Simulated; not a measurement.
# Sc_Si (+1) in a 54-atom cell of SiC (F-43m), part 2 of 2

Aim: the structure, spin and electronic states of Sc_Si in SiC (F-43m) with charge +1. The model is a cell of 54 host atoms with 1 Si taken out and 1 Sc put in.

Plane-wave PAW DFT, r2SCAN; relaxation and single points of a defect supercell at fixed charge in a uniform background.

So far: The starting structure; Geometry, r2SCAN.

## Step 2: Geometry, r2SCAN (continued)

Level of this step: plane-wave PAW DFT, r2SCAN; relaxation of all atoms of a defect supercell at fixed charge in a uniform background; PAW set soft_1.

Relaxation path:

```csv
step,energy less that of the first step (eV),largest force component (eV/Å)
1,0.0000,5.3181
2,-3.4534,2.0509
3,-3.9229,0.9985
4,-4.1124,0.1474
5,-4.1159,0.0602
6,-4.1178,0.0520
7,-4.1188,0.0106
8,-4.1188,0.0105
```

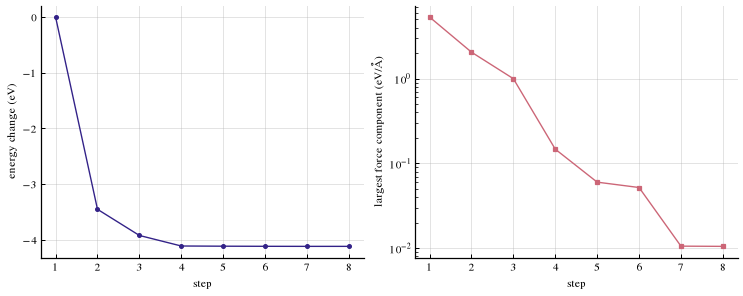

Energy and largest force along the relaxation.

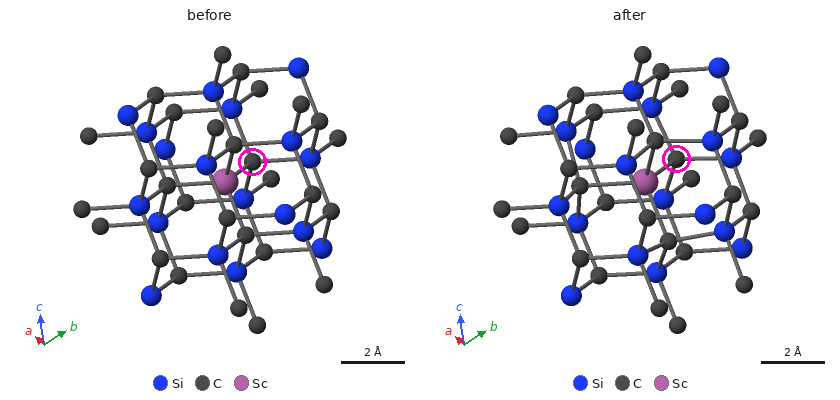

Before and after: the atoms that start within 5 Å of the centre. C18, which moves most, is ringed if it is among them.

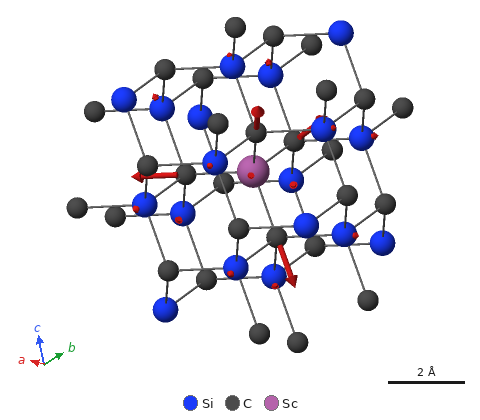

Displacements in the relaxation from the typed sites near the centre, exaggerated, the mean shift taken out; the longest in the cell stands for 0.25 Å.

The atoms that moved most (Å, from the sites as typed, ahead of the random displacement, the mean shift of all atoms taken out):

```csv
atom,dx,dy,dz,length
C18,0.144,-0.141,-0.140,0.245
C30,-0.140,0.143,-0.140,0.245
C34,-0.131,-0.131,0.136,0.230
C36,0.116,0.116,0.117,0.202
Si13,0.025,0.015,-0.020,0.035
Si25,0.015,0.025,-0.020,0.035
Si5,0.023,-0.020,0.016,0.035
Si17,-0.011,-0.024,-0.023,0.035
```

The largest force component ends at 0.0105 eV/Å, within the tolerance of 0.02 eV/Å. The energy fell by 4.12 eV, counted from the randomly displaced start.

Neighbours of Sc35 at the end:

```csv
atom,distance (Å)
C36,2.113
C34,2.116
C30,2.120
C18,2.120
Si29,3.091
Si17,3.091
Si33,3.094
Si13,3.105
Si25,3.106
Si5,3.111
Si47,3.111
Si21,3.115
Si51,3.115
Si31,3.116
Si53,3.122
Si23,3.122
```

## Step 3: Single point

This run also reports how far each state near the gap is spread, and the spin density at the nuclei.

qp1_M2.point/input.yaml

```yaml
crystal:
  checkpoint: "../qp1_M2.relax.run"
  host: checkpoint
total_charge: 1
basis:
  ecutwfc: 500
  xc_grid: 2
hamiltonian:
  xc: r2scan
  pseudopotentials: { kind: paw, paw: { folder: soft_1 } }
kpoints:
  mp_grid: { grid: [2, 2, 2], shift: [0.5, 0.5, 0.5] }
magnetization:
  spin_polarized: true
  initial_magnetization: 2
  spin_locking: { lock_magnetization: hard }
scf:
  occupations: { method: fixed }
  max_iter: 80
output:
  forces: true
  eigenvalues: true
  charged_corrections:
    epsilon: 7.06
    static_epsilon: 10.43
    defect_position: [0.333333, 0.666667, 0.666667]
  eigenstates: { localisation: true }
  populations: true
  efg: {}
checkpoint:
  read: "../qp1_M2.relax.run"
  write: "../qp1_M2.point.run"
  compress: false
  write_wavefunctions: false
  write_every: 100000
```

Launch:

```sh
$ dft run input.yaml --threads 4 --pin off --max-ram 7536MiB --backend cpu --events-out ev --progress --plain --runs-dir out
```

Numbers of over 12 decimals in the logs are rounded to 6 here.

What it wrote:

```text
[...]
crystal.checkpoint: the structure is that of <dir>, a `relax` run, at its step 8: its result, under r2scan at a charge of 1 e; 54 atoms read, 0 with a starting moment; crystal.structure_sha256 for this input is
[...]
Crystal: 54 atoms, lattice volume = 558.142 Å³
Basis set: ecut = 500 eV, 14163 PW (Γ), exchange–correlation on 144×144×144 points (8 copies of the dense FFT grid, shifted against one another)
Bands: 166, of which v1, the nominal top of the filled ones, is band 111 counted from 1 (110 counted from 0)
Symmetry: 1 space group operations
[...]
k-points: 4 of 8 (time reversal used)
[...]
Stability of the state it starts from, as read at its close in the collinear treatment: not read, because the mixer in use, unlike msr1, does not test its closes by its own steps (another_mixer); its run was given moments
Starting moments: Σ|m| = 2 μB on 54 of 54 sites; this step starts from the density that it was given
[...]
SCF iter   1: F=—  HF=-25574.083570 eV  |F-HF|=—  |Δ(HF+E_count)|=         —  Δρ=7.87e-7 (↑7.14e-7 ↓7.87e-7)  dr2=1.25e-8  dr2_τ=6.70e-11  dr2_m=3.86e-11  M=2.000 μB ∫|m|=2.222 μB  β_m=1.20  ethr=1.78e-11  ⟨swp⟩=3.0  Hψ=3116  notcnv=0
[...]
SCF iter   2: F=-25574.083570 eV  HF=-25574.083570 eV  |F-HF|=2.03e-9  |Δ(HF+E_count)|=   1.25e-9  Δρ=5.38e-7 (↑5.38e-7 ↓5.19e-7)  dr2=4.56e-9  dr2_τ=3.86e-11  dr2_m=2.05e-11  M=2.000 μB ∫|m|=2.222 μB  ethr=5.63e-12  ⟨swp⟩=2.8  Hψ=2343  notcnv=0
SCF 1 converged in 2 iterations: F = -25574.083570 eV  dr2 = 4.56e-9
[...]
this state was not tested for a lower state beside it, because the mixer in use, unlike msr1, does not test its closes by its own steps (another_mixer; see scf.mixing.algorithm and scf.lower_state_search)
SCF converged after 2 iterations
Magnetization: 2.0000 μB (112.0000 up, 110.0000 down)
Absolute magnetization: 2.2266 μB (∫|ρ↑−ρ↓|, with the PAW one-centre terms)
[...]
Per-site moments (μB) at R_I (Å): [(-0.000252383, 0.777507), (0.00607402, 0.776285), (-0.000223431, 0.777525), [... 51 left out ...]
Free energy (F): -25574.083570 eV
[...]
Internal energy: -25574.083570 eV  (E = F + TS)
E sigma→0 (E₀):  -25574.083570 eV
Fermi energy:    9.474067 (↑ 9.363627, ↓ 9.474067) eV
[...]
--- Forces (eV/Å), atoms counted from 1 ---
  atom   1  Si     0.00150618    -0.00223624    -0.00088658
  atom   2  C      0.00091674     0.00168410    -0.00070107
  [... 15 atoms left out ...]
  atom  18  C      0.00617775    -0.00122867    -0.00009597
  [... 2 atoms left out ...]
  atom  21  Si     0.00510984    -0.00454267     0.00130904
  [... 1 atom left out ...]
  atom  23  Si     0.00473781    -0.00021001     0.00214739
  [... 6 atoms left out ...]
  atom  30  C     -0.00405588     0.01019051    -0.00026876
  atom  31  Si     0.00013279    -0.00013205    -0.00293579
  [... 2 atoms left out ...]
  atom  34  C     -0.00485918    -0.00470501     0.01049563
  atom  35  Sc     0.00999876     0.00651185     0.00924520
  atom  36  C     -0.01057579    -0.00851396    -0.00848661
  [... 14 atoms left out ...]
  atom  51  Si    -0.00377855     0.00363606     0.00236655
  [... 1 atom left out ...]
  atom  53  Si    -0.00062751     0.00393354     0.00253125
  [... 1 atom left out ...]
  max |Σ_I F_I| component: 4.94e-3 eV/Å
--- PAW observables at the nuclei: V_zz in 10²¹ V/m², potentials from the cell's mean, atoms counted from 1 ---
  [... 34 lines on atoms farther from the defect left out ...]
  atom  18  C  V_zz =    +0.737698   η = 0.0238   by run symmetry: allowed
            electrostatic potential = -418.805084 V   contact ρ = 866.608300 e/Å³   contact ρ_s (e/Å³): all electrons +0.206872, valence +0.435465
  [... 4 lines on atoms farther from the defect left out ...]
  atom  21  Si V_zz =    -1.014232   η = 0.8593   by run symmetry: allowed
[...]
atom  23  Si V_zz =    -0.901725   η = 0.5742   by run symmetry: allowed
[...]
atom  30  C  V_zz =    +0.729306   η = 0.0233   by run symmetry: allowed
[...]
atom  31  Si V_zz =    -0.877139   η = 0.4658   by run symmetry: allowed
[...]
atom  34  C  V_zz =    +0.471322   η = 0.0537   by run symmetry: allowed
[...]
atom  35  Sc V_zz =    -0.485350   η = 0.1130   by run symmetry: allowed
[...]
atom  36  C  V_zz =    +0.021030   η = 0.3112   by run symmetry: allowed
[...]
atom  51  Si V_zz =    -1.013809   η = 0.8643   by run symmetry: allowed
[...]
atom  53  Si V_zz =    -0.902287   η = 0.5749   by run symmetry: allowed
[...]
--- Charged-cell corrections in eV (Makov–Payne, q = +1.000 e, ε = 7.060 of the electrons, 10.430 with the ions) ---
[...]
E_corr1          = +0.357746  (monopole, q²α_M/2εL)
  F Makov-Payne    = n/a  (the rows are of the electrons' constant alone; dft place-levels tells what screens the charge)
[...]
--- Band table (eV; the first three rows and the last of 8) ---
[...]
[... further k-points left out ...]
--- Löwdin populations: 54 sites ---
  site symbol       q [e]    m [muB]
     0     Si      2.9344    -0.0013
     1      C      4.9581     0.0101
  [... 15 atoms left out ...]
    17      C      4.8982     0.3193
  [... 2 atoms left out ...]
    20     Si      2.9375    -0.0110
  [... 1 atom left out ...]
    22     Si      2.9363    -0.0087
  [... 6 atoms left out ...]
    29      C      4.8985     0.3182
    30     Si      2.9366    -0.0087
  [... 2 atoms left out ...]
    33      C      4.9100     0.2823
    34     Sc      9.9847     0.3037
    35      C      4.9294     0.2192
  [... 14 atoms left out ...]
    50     Si      2.9375    -0.0110
  [... 1 atom left out ...]
    52     Si      2.9364    -0.0087
  [... 1 atom left out ...]
  spilling = 0.009652 (of n_electrons = 222.000000)
```

Run time: 44 s. Hardware: 4 threads of Arm Neoverse V2, shared host; peak memory 2.8 GiB.

States next to the filling edge at the first k-point, on the run's own zero (eigenstates.tsv). The participation number counts the atoms that a state is spread over, of 54; bands count from 0.

```csv
spin,band,energy (eV),occupation,participation,largest share on,share
down,104,8.699,1.00,36.0,C42,0.05
down,105,8.813,1.00,35.7,C12,0.07
down,106,8.814,1.00,35.8,C28,0.06
down,107,9.286,1.00,34.5,C10,0.06
down,108,9.292,1.00,34.6,C10,0.06
down,109,9.474,1.00,7.0,C36,0.32
down,110,9.765,0.00,10.1,C34,0.23
down,111,9.800,0.00,9.3,C18,0.19
down,112,12.350,0.00,42.8,Sc35,0.07
down,113,12.447,0.00,46.2,Sc35,0.06
down,114,12.449,0.00,46.4,Sc35,0.06
up,106,8.715,1.00,31.0,C12,0.09
up,107,8.973,1.00,11.3,C36,0.24
up,108,9.000,1.00,21.2,C30,0.11
up,109,9.005,1.00,19.6,C34,0.16
up,110,9.363,1.00,39.4,C44,0.04
up,111,9.364,1.00,39.3,C32,0.04
up,112,12.276,0.00,38.1,Sc35,0.09
up,113,12.388,0.00,40.1,Sc35,0.09
up,114,12.392,0.00,40.5,Sc35,0.09
up,115,12.873,0.00,11.9,Sc35,0.27
up,116,12.877,0.00,12.0,Sc35,0.27
```

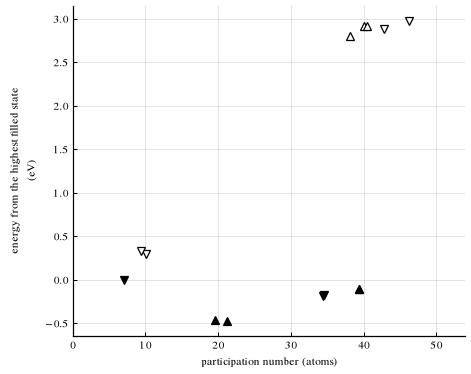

States next to the filling edge at the first k-point: energy against spread. Filled marks are occupied, open marks empty; triangles up and down are the spins.

Under r2SCAN at the first k-point of a 2×2×2 shifted mesh, the highest filled state is spin down, spread over 7 of 54 atoms, and the lowest empty one, 0.29 eV above it, is spin down, spread over 10 of 54 atoms.

Löwdin populations of the atoms near the centre, and their excess over far atoms of the same element, which can also hold differences between inequivalent host sites (the log counts sites from 0):

```csv
atom,distance from the centre (Å),electrons,excess
Sc35,0.03,9.985,-
C36,2.09,4.929,-0.017
C34,2.11,4.910,-0.036
C30,2.13,4.898,-0.048
C18,2.13,4.898,-0.048
Si53,3.10,2.936,0.005
Si23,3.10,2.936,0.005
Si51,3.10,2.938,0.006
```

The largest moments in the atoms' spheres: C18 0.19, C30 0.19, Sc35 0.19, C34 0.17, C36 0.13, C42 0.07 μB.

Isotropic hyperfine couplings from the contact spin densities (Fermi contact term with core polarisation, no dipolar part), the largest:

```csv
atom,isotope,distance from the centre (Å),contact spin density (e/Å³),A (MHz)
C18,13C,2.13,0.207,17.2
C30,13C,2.13,0.206,17.1
C34,13C,2.11,0.173,14.4
Si17,29Si,3.11,-0.152,10.0
Si29,29Si,3.11,-0.152,10.0
C36,13C,2.09,0.118,9.8
Si13,29Si,3.12,-0.139,9.1
Si25,29Si,3.11,-0.139,9.1
Si33,29Si,3.11,-0.138,9.1
Si5,29Si,3.11,-0.137,9.0
```

From the caveats of place-levels on the r2SCAN run of this state at a 2×2×2 shifted mesh, each cut to its opening words:

- charge +1 (2 μB): its alignment with the host at atomic sites is doubtful: the mean over the far sites moves by -0.0964 eV from their farther parts to their nearer, more than [...]
- charge +1 (2 μB): flagged: stability check not made

## Step 4: Results

| Quantity | Value |
| --- | --- |
| charge | +1 |
| total moment | 2.00 μB, locked in the input |
| energy gained in the first finished relaxation of this state as set up | 4.12 eV, from the randomly displaced start |
| largest displacement from the ideal sites | 0.25 Å |
| neighbours of Sc35 | C 2.11, C 2.12, C 2.12, C 2.12, Si 3.09, Si 3.09, Si 3.09, Si 3.11, Si 3.11, Si 3.11, Si 3.11, Si 3.11, Si 3.11, Si 3.12 Å |
| move of Sc35 off its site | 0.03 Å |
| highest filled state at the first k-point | spin down, spread over 7 of 54 atoms |
| lowest empty state at the first k-point | 0.29 eV above it, spin down, spread over 10 of 54 atoms |
| largest moment in an atom's sphere | 0.19 μB on C18; 2 others come within a tenth of that |
| largest contact hyperfine coupling | 17.2 MHz (13C, C18) |

**Reading.** At charge +1 the cell relaxes by 4.12 eV from its start (a figure that depends in part on that start) in its first finished relaxation; after the last one (r2SCAN) atoms stand up to 0.25 Å from the ideal sites; at the first k-point the highest filled state is spread over 7 of 54 atoms and the lowest empty one lies 0.29 eV above it. place-levels (r2SCAN) holds charge +1 at 2 μB (lowest) and 0 μB (0.15 eV over the lowest), and puts (+1/0) at -0.02 eV above the valence top, with a gap of 1.71 eV. The energy fell by 4.119 eV from the randomly displaced start; against the sites as typed, C18 ends farthest off, by 0.25 Å, once the mean shift is taken out. Against a neutral run at the same places, place-levels reads the difference in charge as narrow (1.29 Å where it is widest against the cell, wide from 1.31 Å); the carrier so read can be that of either run. Limits: r2SCAN makes the gap too small and tends to spread out bound carriers.

[Logs are printed without paths, hosts, clocks, repeated set-up lines and the standing remarks that a program may print on its own settings, such as how far it seeks lower states.]

[Hosts, paths, dates, database ids (printed as entryN), source tags and the programs' standing remarks are cut or masked in the printed files.]

[A defect's name tells the site on which it was built; relaxed atoms can leave that site.]

[For some hosts the program warned that the k-mesh of the response run may be too coarse for force constants and the static dielectric constant; such warnings are not shown here.]
